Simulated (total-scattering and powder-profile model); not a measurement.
# Reading crystallite size from peak widths: Fe₃Se₄

Fe₃Se₄, trigonal, space group P3̄m1 (No. 164); a = 3.511 Å and c = 11.584 Å (computed by DFT). The lines were simulated for Cu Kα₁ and Kα₂ radiation with everything equal but the crystallites: large ones, ones of 100 nm and 30 nm, and ones with a microstrain of 0.1 %. The left panel shows the shape that the simulation gives one line, without its neighbours; the right one shows the widths of all lines. All widths are those of the Kα₁ line alone; the Kα₂ line beside it widens the peak that is measured.

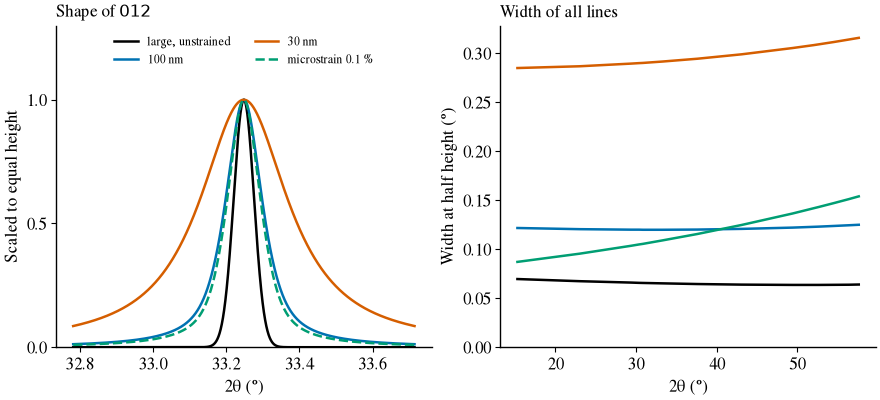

(012) at 33.2° is 0.065° wide for large, unstrained crystallites, which is the instrument's share, and 0.292° for crystallites of 30 nm. Scherrer's formula D = 0.9λ/(β cos θ), with the difference of 0.226° as β, gives 37 nm against the 30 nm put in; the two widths don't simply add, since the instrument's part is Gaussian and that of the size Lorentzian. Microstrain, a spread of the lattice constants, broadens lines by 4ε tan θ and so acts most at high angles (0.087° to 0.154° wide over this range at 0.1 %), while the size broadens them by 1/cos θ, nearly evenly at low angles. That difference tells the two apart. Whether Fe₃Se₄ takes this structure at room conditions isn't tested here.
